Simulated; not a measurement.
**TiO₂: density, localisation and related maps**

```xyz
6
Lattice="4.6285 0.0000 0.0000 0.0000 4.6285 0.0000 0.0000 0.0000 2.9684" Properties=species:S:1:pos:R:3 pbc="T T T"
Ti    0.0000    0.0000    0.0000
Ti    2.3143    2.3143    1.4842
O     1.4068    1.4068    0.0000
O     0.9074    3.7211    1.4842
O     3.2217    3.2217    0.0000
O     3.7211    0.9074    1.4842
```

Space group P4₂/mnm; a point of a scan over the structure, not its minimum; computed pressure about −12 GPa in this cell; computed without spin polarisation; PAW files of the earlier set (soft_1).

These are results of DFT LDA, scalar-relativistic, plane waves, PAW, not measurements.

Core electrons are frozen (PAW), and the valence fields are smoothed inside the atomic spheres.

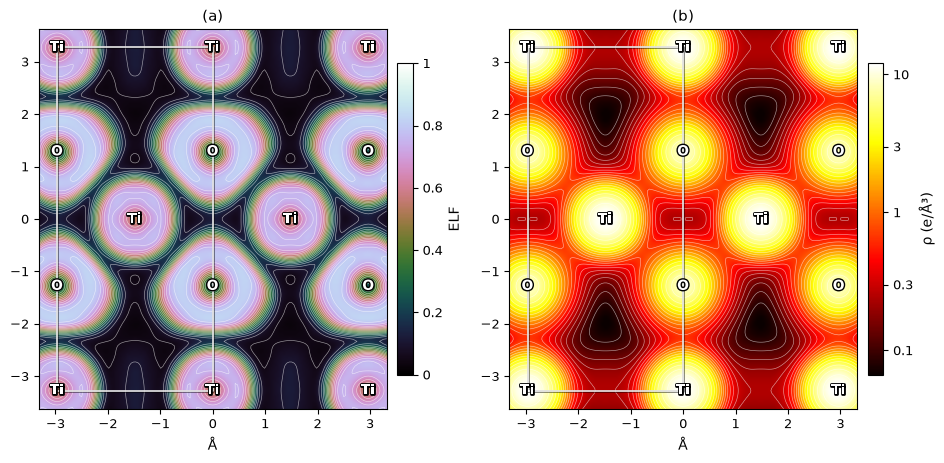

Figure 1. (a) electron localisation function; (b) valence pseudo-density on the (11̄0) plane of the conventional cell.

Q: Interpret the plot.

A: Atoms in the plane: Ti and O.
Ti–O (1.99 Å): the density is about 0.66 e/Å³ at the midpoint; the ELF peaks at about 0.85 in the valence shell of O, 0.6 Å from its nucleus, and is about 0.20 at the midpoint (no localised pair shows between them).
Between the atoms the lowest density in this plane is 0.07 e/Å³.
The features right at Ti lie inside the PAW spheres, where the map follows smoothed inner orbitals and isn't to be read closely.

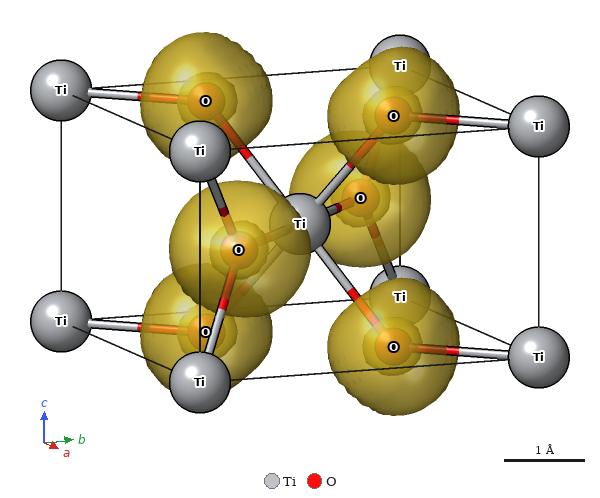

Figure 2. Isosurface of the ELF at 0.7 (yellow), seen slightly off an axis. Core shells and regions of very low density are left out. Sticks mark near contacts.

Q: Describe the localisation domains.

A: At this value the surface marks out four regions wrapped around O (the valence shell of each), counted in one cell of 6 atoms. Any copies at cell faces, edges or corners count once. Along the contacts the grid gives the following. Ti–O (1.96 Å): the ELF peaks at about 0.80 in the valence shell of O, 0.6 Å from its nucleus, and is about 0.20 at the midpoint: no localised pair shows between them.

Q: Does the calculation give a band gap?

A: It is gapped, with a Kohn–Sham gap of 1.7 eV on the k-point mesh (the band edges may lie off the mesh, which would make the gap smaller).

Timing: the LDA single point behind this (6 atoms in its input) took 16 s on 2 threads of Arm Neoverse N1, with a peak memory of 0.45 GiB. Launch command: `dft run input.yaml --threads 2 --pin off --max-ram 4096MiB --backend cpu --events-out ev --progress --plain --runs-dir out`. The host was shared, so the time is rough. The program was a development build.
